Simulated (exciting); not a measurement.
# The O K absorption edge of TiO₂ from the Bethe–Salpeter equation

Anatase (TiO₂) (space group I4₁/amd, No. 141); a = 3.784 Å and c = 9.515 Å. The absorbing O atom has three Ti at 1.93 to 1.98 Å as nearest neighbours. The O K edge comes from the Bethe–Salpeter equation on PBEsol bands in exciting, an all-electron program, with 35 empty bands on 3 × 3 × 5 k-points and a Lorentzian half width of 0.45 eV. The curves differ in how much of the interaction between the excited electron and the core hole they keep.

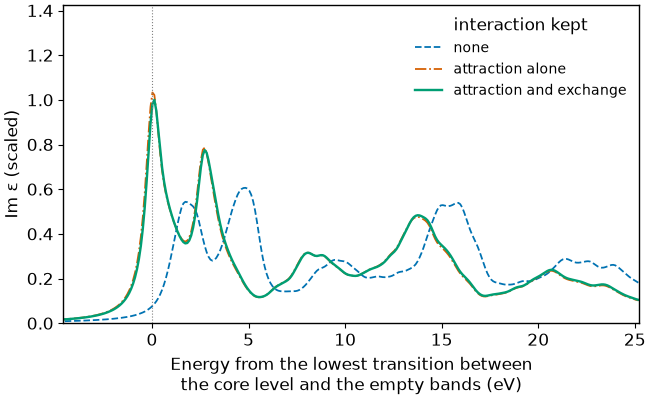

In the range drawn the curve without any interaction is highest at 4.8 eV, the one with the full interaction at 0.1 eV. Of the absorption drawn, the part below 3 eV rises from 15 to 31 %: the attraction between the electron and the hole moves weight down. The first bright line lies within 0.1 eV of the plot's zero. On 45 k-points such energies aren't converged. Fine structure above the first lines is partly a ripple of the mesh. Absolute edge energies aren't given, since Kohn–Sham levels miss them by far.

Unless a measurement is named, the values are calculated.

Wall times in the study that this comes from, which may hold more runs than are used here (exciting, PBEsol, LAPW, TiO2, 6 atoms, k-mesh 3×3×5), on shared hosts:

| run | empty bands | hardware | runs | wall time |
| --- | --- | --- | --- | --- |
| SCF | – | 4 MPI ranks of Arm Neoverse V2 | 2 | 75 to 84 s each |
| core-level BSE | 35 | 4 MPI ranks of Arm Neoverse V2 | 1 | 38 min |
| independent-particle core spectrum, from stored matrix elements | 35 | 4 threads of Arm Neoverse V2 | 1 | 1.5 s |
| core-level BSE without exchange, from stored matrix elements | 35 | 4 threads of Arm Neoverse V2 | 1 | 14 s |

Each time is that of one step. Some steps read the files of earlier runs, which need not all be listed here.
